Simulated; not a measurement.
**Geometry relaxation, with input and output: C₈Cl (part 1 of 3)**

- system: C₈Cl (slab, 9 atoms in the cell)
- method: DFT PBE+D3(BJ), scalar-relativistic, plane waves, PAW, PAW set soft_1, spin-polarised

The structure derives from an entry of the Crystallography Open Database. The input holds or restrains some coordinates. Forces given for the steps count only the free coordinates. Figures and captions count atoms from 1; the log counts them from 0 in places.

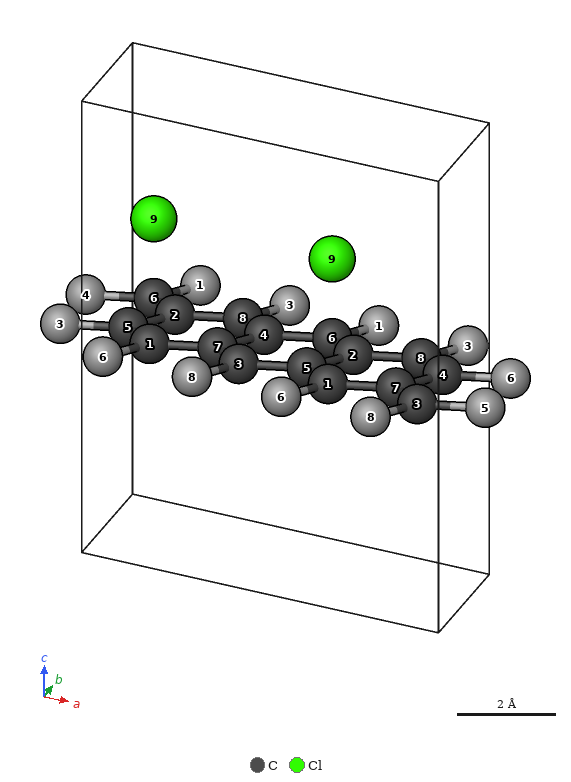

Figure 1. The starting structure (ball-and-stick view of the 2 × 1 repeat of the cell, with the vacuum cut short, seen slightly off an axis; neighbours outside the cell are drawn fainter; atoms are numbered from 1 in the order of the input). An atom can appear more than once, as a periodic image.

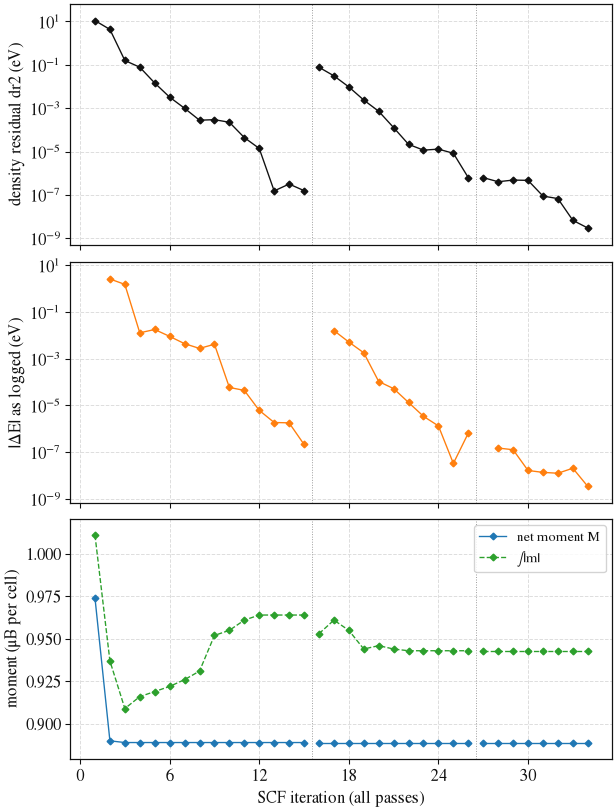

Figure 2. Convergence of the self-consistent field: density residual dr2, size of the energy change and magnetic moment against the SCF iteration. The dotted lines part the SCF passes of the relaxation: geometry steps, rejected trials and re-solves on a re-selected basis. The passes take 15, 11 and 8 iterations. The net moment stays at 0.9 μB per cell.

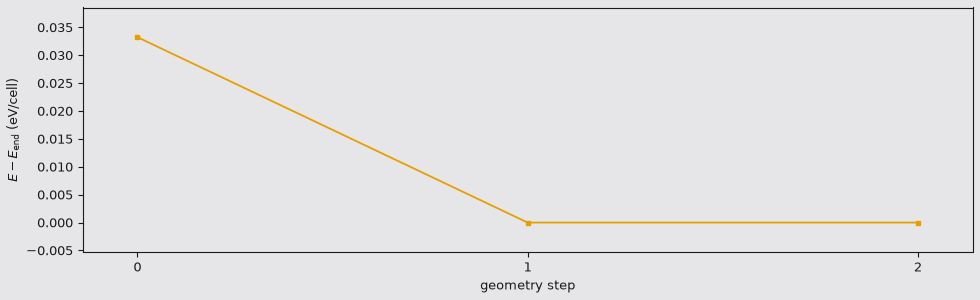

Figure 3. Progress of the restrained relaxation, step by step (the first geometry is step 0 here and step 1 in the log).

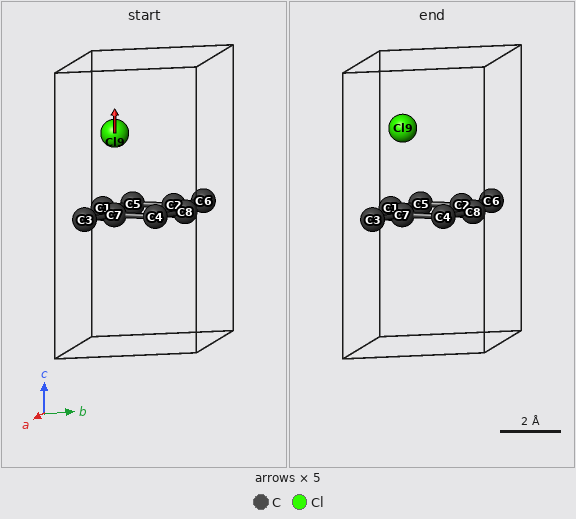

Figure 4. Before (left) and after (right) the restrained relaxation, at one scale (ball-and-stick view of the cell of the calculation, with the vacuum cut short, seen slightly off an axis). The red arrows give the displacements, magnified 5 times. After 2 geometry steps the energy has fallen by 33.2 meV per cell of the calculation. Largest force component: 0.41 eV/Å at the start, 0.024 eV/Å at the end. The largest move is that of Cl9, 0.17 Å. C stays in place. The cell doesn't change. (Atoms are counted from 1 in the order of the input.)

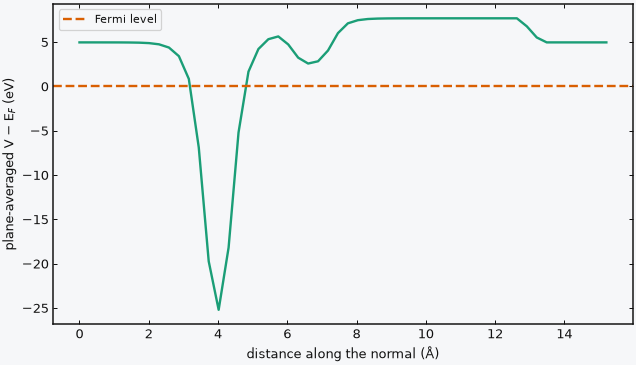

Figure 5. Plane average of the electrostatic potential energy of an electron across the cell, from the Fermi level. The vacuum level lies 7.69 eV above the Fermi level on the upper side and 4.97 eV on the lower.

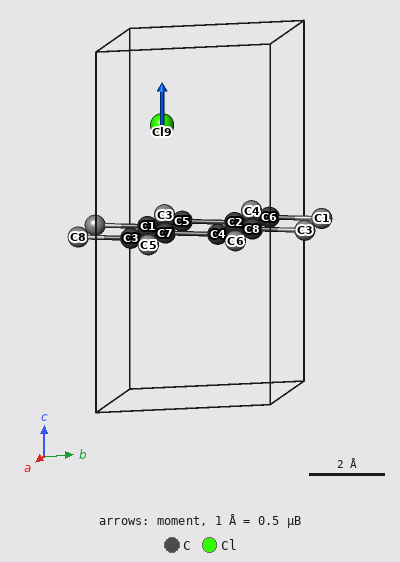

Figure 6. Magnetic moments of the sites as blue arrows (ball-and-stick view of the cell of the calculation, with the vacuum cut short, seen slightly off an axis; neighbours outside the cell are drawn fainter; atoms are numbered from 1 in the order of the input); small moments hardly show. The run is collinear, so the axis drawn is arbitrary. Site moments: Cl9 (0.58 μB). They are counted near the atoms and needn't add up to the moment of the cell.

The input that produced these results follows, with the program's output.

Input file
```yaml
crystal:
  lattice:
    - [4.9313048858, 1.0e-10, 0.0]
    - [-2.4656524429, 4.2706353049, 0.0]
    - [0.0, 0.0, 15.5000331949]
  atoms:
    - { symbol: C, position: [0.3333333333, 0.1666666667, 0.2580661051] }
    - { symbol: C, position: [0.3333333333, 0.6666666667, 0.2580661051] }
    - { symbol: C, position: [0.8333333333, 0.1666666667, 0.2580661051] }
    - { symbol: C, position: [0.8333333333, 0.6666666667, 0.2580661051] }
    - { symbol: C, position: [0.1666666667, 0.3333333333, 0.2580639635] }
    - { symbol: C, position: [0.1666666667, 0.8333333333, 0.2580639635] }
    - { symbol: C, position: [0.6666666667, 0.3333333333, 0.2580639635] }
    - { symbol: C, position: [0.6666666667, 0.8333333333, 0.2580639635] }
    - { symbol: Cl, position: [0.3333333333, 0.25, 0.4219367219], spin: 1.0 }
basis:
  ecutwfc: 420
kpoints:
  mp_grid: { grid: [6, 6, 1] }
hamiltonian:
  xc: pbe
  pseudopotentials: { kind: paw, paw: { folder: soft_1 } }
  dispersion: d3bj
scf:
  occupations: { method: gaussian, width: 0.1 }
output:
  forces: true
  eigenvalues: true
  populations: true
magnetization:
  spin_polarized: true
relax:
  adjacent_minimum: "off"
  f_tol: 0.025
  max_steps: 16
  constraints: [{ sites: [0, 1, 2, 3, 4, 5, 6, 7] }, { sites: [8], fix: xy }]
efield:
  axis: 3
  dipole_correction: true
  ramp_width: 0.04
```

Command:
```bash
dft run input.yaml --threads 1 --pin off --max-ram 3072MiB --backend cpu --events-out ev --progress --plain --runs-dir out
```

Log
```
Engine: dft, x86_64-unknown-linux-gnu
Pseudopotentials: kind: paw
Pseudopotential: C, paw, valence charge 4, recommended cutoff 420 eV (normal), [file]
Pseudopotential: Cl, paw, valence charge 7, recommended cutoff 420 eV (normal), [file]
Functional definition: PBE
  parameter kappa = 0.804
  parameter beta = 0.06672455060314922
  exchange = pbe_x(kappa = kappa, mu = beta*pi^2/3)
  correlation = pbe_c(beta = beta)
Crystal: 9 atoms, lattice volume = 326.428 Å³
Basis set: ecut = 420 eV, 6429 PW (Γ), exchange–correlation on 72×72×216 points (8 copies of the dense FFT grid, shifted against one another)
Bands: 29, of which v1, the nominal top of the filled ones, is band 20 counted from 1 (19 counted from 0)
Symmetry: 1 space group operations
k-points: 20 of 36 (time reversal used)
Non-local potential: C, projectors of the file, l = 0: 2, l = 1: 2, l = 2: 1
Non-local potential: Cl, projectors of the file, l = 0: 2, l = 1: 2, l = 2: 1
PAW form: soft (Blöchl's): semilocal exchange-correlation on the pseudo side does not see the compensation charge
PAW one-centre angular grid: C, 110 points (default); XC on 64 Gauss nodes
PAW one-centre angular grid: Cl, 110 points (default); XC on 64 Gauss nodes
Initial density: superposition of atomic densities (neutral atoms: chi_scale 0, normalization atom)
Starting moments: Σ|m| = 1 μB on 1 of 9 sites
Initial wavefunctions: pseudopotential atomic-orbital guess
Functional: x = pbe(κ = 0.804, μ = 0.2195149727645171), c = pbe(β = 0.06672455060314922)
SCF iter   1: F=—  HF=-3090.895530 eV  |F-HF|=—  |Δ(HF+E_count)|=         —  Δρ=3.13e-2 (↑3.00e-2 ↓3.13e-2)  dr2=1.10e1  dr2_m=7.47e-2  M=0.974 μB ∫|m|=1.011 μB  β_m=0.30  ethr=3.10e-3  p=-0.000 e·Å  D=-3.52e-7 V/Å  ΔV_dip=0.00 eV  dr2_dipole=6.48e-3  V_vac-E_F(+/−)=8.09/8.09 eV  ⟨swp⟩=9.3  Hψ=6955  notcnv=0  defer=31
efield: sawtooth ramp at fractional position 0.8200 (placed from the atoms, in the widest stretch of the axis that holds none; the zero of the levels goes with the place), width 0.0400; the density the first Hamiltonian is built on has a dipole p = -0.000 e·Å; the dipole correction subtracts the counter field D = -3.52e-7 V/Å, which shifts the + side's vacuum level by +0.00 eV against the − side's; the planar-averaged density in the ramp window peaks in size at 9.0e-7 e/Å³
preconditioner: auto → LDOS  [metal: Δε(μ)=0.056 eV  Ē_g=15.000 eV  σ=0.100 eV  W_gap=0.29  n_scr=50 (ndim 8)  ℏωp=12.8 eV  f_vac=0.637  D(μ)=2.95/eV (n_scr^D=6)]
spin=Collinear: LDOS preconditioning applied to the charge; magnetization (m = ρ↑ − ρ↓) channel mixes plain (no charge-response kernel on spin).
SCF iter   2: F=—  HF=-3088.281119 eV  |F-HF|=—  |Δ(HF+E_count)|=    2.61e0  Δρ=2.02e-2 (↑1.92e-2 ↓2.02e-2)  dr2=4.31e0  dr2_m=5.07e-2  M=0.890 μB ∫|m|=0.937 μB  β_m=0.30  ethr=3.10e-3  p=-0.151 e·Å  D=-8.35e-2 V/Å  ΔV_dip=1.29 eV  dr2_dipole=9.76e-3  V_vac-E_F(+/−)=7.96/6.67 eV  ⟨swp⟩=2.2  Hψ=2459  notcnv=0  defer=173  κ⁻¹=1.0e0(r=1)
SCF iter   3: F=—  HF=-3086.747275 eV  |F-HF|=—  |Δ(HF+E_count)|=    1.53e0  Δρ=4.97e-3 (↑4.97e-3 ↓3.67e-3)  dr2=1.59e-1  dr2_m=2.60e-2  M=0.889 μB ∫|m|=0.909 μB  β_m=0.30  ethr=3.10e-3  p=-0.372 e·Å  D=-2.06e-1 V/Å  ΔV_dip=3.20 eV  dr2_dipole=3.56e-2  V_vac-E_F(+/−)=7.74/4.54 eV  ⟨swp⟩=4.0  Hψ=2446  notcnv=0  defer=197  κ⁻¹=4.9e-3(r=2)
SCF iter   4: F=—  HF=-3086.760177 eV  |F-HF|=—  |Δ(HF+E_count)|=   1.29e-2  Δρ=3.75e-3 (↑3.75e-3 ↓3.07e-3)  dr2=7.76e-2  dr2_m=2.00e-2  M=0.889 μB ∫|m|=0.916 μB  β_m=0.30  ethr=4.08e-4  p=-0.362 e·Å  D=-2.01e-1 V/Å  ΔV_dip=3.11 eV  dr2_dipole=2.02e-2  V_vac-E_F(+/−)=7.71/4.60 eV  ⟨swp⟩=2.8  Hψ=1757  notcnv=0  defer=170  κ⁻¹=3.5e-3(r=3)
SCF iter   5: F=—  HF=-3086.778110 eV  |F-HF|=—  |Δ(HF+E_count)|=   1.79e-2  Δρ=2.40e-3 (↑2.40e-3 ↓2.17e-3)  dr2=1.45e-2  dr2_m=1.37e-2  M=0.889 μB ∫|m|=0.919 μB  β_m=0.30  ethr=1.99e-4  p=-0.328 e·Å  D=-1.82e-1 V/Å  ΔV_dip=2.82 eV  dr2_dipole=3.15e-3  V_vac-E_F(+/−)=7.64/4.82 eV  ⟨swp⟩=2.2  Hψ=1617  notcnv=0  defer=170  κ⁻¹=5.6e-4(r=4)
SCF iter   6: F=—  HF=-3086.787176 eV  |F-HF|=—  |Δ(HF+E_count)|=   9.07e-3  Δρ=1.83e-3 (↑1.83e-3 ↓1.60e-3)  dr2=3.23e-3  dr2_m=8.56e-3  M=0.889 μB ∫|m|=0.922 μB  β_m=0.30  ethr=3.73e-5  p=-0.320 e·Å  D=-1.77e-1 V/Å  ΔV_dip=2.75 eV  dr2_dipole=9.02e-4  V_vac-E_F(+/−)=7.58/4.83 eV  ⟨swp⟩=2.4  Hψ=1931  notcnv=0  defer=170  κ⁻¹=1.4e-4(r=5)
SCF iter   7: F=—  HF=-3086.791592 eV  |F-HF|=—  |Δ(HF+E_count)|=   4.42e-3  Δρ=1.39e-3 (↑1.39e-3 ↓1.29e-3)  dr2=9.89e-4  dr2_m=5.26e-3  M=0.889 μB ∫|m|=0.926 μB  β_m=0.30  ethr=8.27e-6  p=-0.312 e·Å  D=-1.73e-1 V/Å  ΔV_dip=2.68 eV  dr2_dipole=2.13e-4  V_vac-E_F(+/−)=7.55/4.87 eV  ⟨swp⟩=2.1  Hψ=2084  notcnv=0  defer=178  κ⁻¹=1.1e-5(r=6)
SCF iter   8: F=—  HF=-3086.794364 eV  |F-HF|=—  |Δ(HF+E_count)|=   2.77e-3  Δρ=1.07e-3 (↑1.07e-3 ↓9.94e-4)  dr2=2.79e-4  dr2_m=3.17e-3  M=0.889 μB ∫|m|=0.931 μB  β_m=1.20  ethr=2.54e-6  p=-0.310 e·Å  D=-1.72e-1 V/Å  ΔV_dip=2.66 eV  dr2_dipole=7.00e-5  V_vac-E_F(+/−)=7.53/4.87 eV  ⟨swp⟩=2.0  Hψ=1666  notcnv=0  defer=181
Mixer restart at iter 8: flushing history
spin-set hold released at iteration 8 (site moments contracting): the magnetisation degrees of freedom join the quasi-Newton model from the next iteration; the mixer history was flushed
SCF iter   9: F=—  HF=-3086.798548 eV  |F-HF|=—  |Δ(HF+E_count)|=   4.18e-3  Δρ=3.22e-4 (↑1.14e-4 ↓3.22e-4)  dr2=2.95e-4  dr2_m=1.03e-4  M=0.889 μB ∫|m|=0.952 μB  β_m=0.32  ethr=7.16e-7  p=-0.309 e·Å  D=-1.71e-1 V/Å  ΔV_dip=2.65 eV  dr2_dipole=4.01e-5  V_vac-E_F(+/−)=7.51/4.86 eV  ⟨swp⟩=3.0  Hψ=2452  notcnv=0  defer=181
density mixer auto → msr1: a metal under ldos (density of states about μ 0.76 of a free-electron gas's, 50 screened modes)
SCF iter  10: F=—  HF=-3086.798607 eV  |F-HF|=—  |Δ(HF+E_count)|=   5.90e-5  Δρ=2.36e-4 (↑9.71e-5 ↓2.36e-4)  dr2=2.24e-4  dr2_m=5.57e-5  M=0.889 μB ∫|m|=0.955 μB  β_m=0.66  ethr=7.16e-7  p=-0.308 e·Å  D=-1.71e-1 V/Å  ΔV_dip=2.65 eV  dr2_dipole=3.43e-5  V_vac-E_F(+/−)=7.50/4.86 eV  ⟨swp⟩=1.5  Hψ=1227  notcnv=0  defer=181
SCF iter  11: F=—  HF=-3086.798651 eV  |F-HF|=—  |Δ(HF+E_count)|=   4.42e-5  Δρ=6.26e-5 (↑4.18e-5 ↓6.26e-5)  dr2=4.40e-5  dr2_m=3.49e-6  M=0.889 μB ∫|m|=0.961 μB  β_m=0.74  ethr=5.75e-7  p=-0.306 e·Å  D=-1.70e-1 V/Å  ΔV_dip=2.63 eV  dr2_dipole=8.19e-6  V_vac-E_F(+/−)=7.49/4.86 eV  ⟨swp⟩=2.2  Hψ=1609  notcnv=0  defer=181
SCF iter  12: F=—  HF=-3086.798658 eV  |F-HF|=—  |Δ(HF+E_count)|=   6.17e-6  Δρ=4.23e-5 (↑4.23e-5 ↓2.78e-5)  dr2=1.39e-5  dr2_m=1.25e-6  M=0.889 μB ∫|m|=0.964 μB  β_m=0.62  ethr=4.01e-8  p=-0.305 e·Å  D=-1.69e-1 V/Å  ΔV_dip=2.62 eV  dr2_dipole=3.90e-8  V_vac-E_F(+/−)=7.49/4.87 eV  ⟨swp⟩=20.1  Hψ=8580  notcnv=0
SCF iter  13: F=—  HF=-3086.798656 eV  |F-HF|=—  |Δ(HF+E_count)|=   1.86e-6  Δρ=1.59e-5 (↑1.36e-5 ↓1.59e-5)  dr2=1.52e-7  dr2_m=6.16e-7  M=0.889 μB ∫|m|=0.964 μB  β_m=0.73  ethr=3.56e-8  p=-0.306 e·Å  D=-1.69e-1 V/Å  ΔV_dip=2.63 eV  dr2_dipole=1.85e-9  V_vac-E_F(+/−)=7.49/4.87 eV  ⟨swp⟩=8.8  Hψ=5175  notcnv=0
SCF iter  14: F=—  HF=-3086.798658 eV  |F-HF|=—  |Δ(HF+E_count)|=   1.80e-6  Δρ=8.25e-6 (↑7.26e-6 ↓8.25e-6)  dr2=3.16e-7  dr2_m=1.49e-7  M=0.889 μB ∫|m|=0.964 μB  β_m=0.87  ethr=3.89e-10  p=-0.306 e·Å  D=-1.69e-1 V/Å  ΔV_dip=2.63 eV  dr2_dipole=4.35e-8  V_vac-E_F(+/−)=7.49/4.87 eV  ⟨swp⟩=8.4  Hψ=4657  notcnv=0
SCF iter  15: F=-3086.798658 eV  HF=-3086.798658 eV  |F-HF|=7.64e-8  |Δ(HF+E_count)|=   2.14e-7  Δρ=4.06e-6 (↑3.62e-6 ↓4.06e-6)  dr2=1.57e-7  dr2_m=2.52e-8  M=0.889 μB ∫|m|=0.964 μB  ethr=3.89e-10  p=-0.306 e·Å  D=-1.69e-1 V/Å  ΔV_dip=2.63 eV  dr2_dipole=8.07e-9  V_vac-E_F(+/−)=7.49/4.87 eV  ⟨swp⟩=5.7  Hψ=4080  notcnv=0
SCF 1 converged in 15 iterations: F = -3086.798658 eV  dr2 = 1.57e-7
  greatest PAW one-centre occupation: 0.918 electrons in one spin orbital (limit 2), on the Cl atom at site 8 (counted from 0), in its partial waves of l = 0
relax step   1: F+E_penalty+E_count = -3086.79865775 eV  Δ(F+E_penalty+E_count) = +0.000e0 eV  max|allowed force component| = 4.112e-1 eV/Å  Δτ_max = 0.0000 Å  (15 SCF iters, dr2 threshold 1.56e-5 eV, accepted)
Initial density: handed on by an earlier stage of this run
Starting moments: Σ|m| = 1 μB on 1 of 9 sites; this step starts from the density that it was given
Initial wavefunctions: those handed on with the density
iter 1 solved again at ethr=1.99e-4 eV; its pass at ethr=3.10e-3 eV (dr2=7.78e-2 eV) is discarded
```

The PBE+D3(BJ) relaxation behind this (9 atoms in its input) needed 5.4 min on one thread of AMD EPYC 7571, with a peak memory of 0.7 GiB. The host was shared, and the program was a development build.
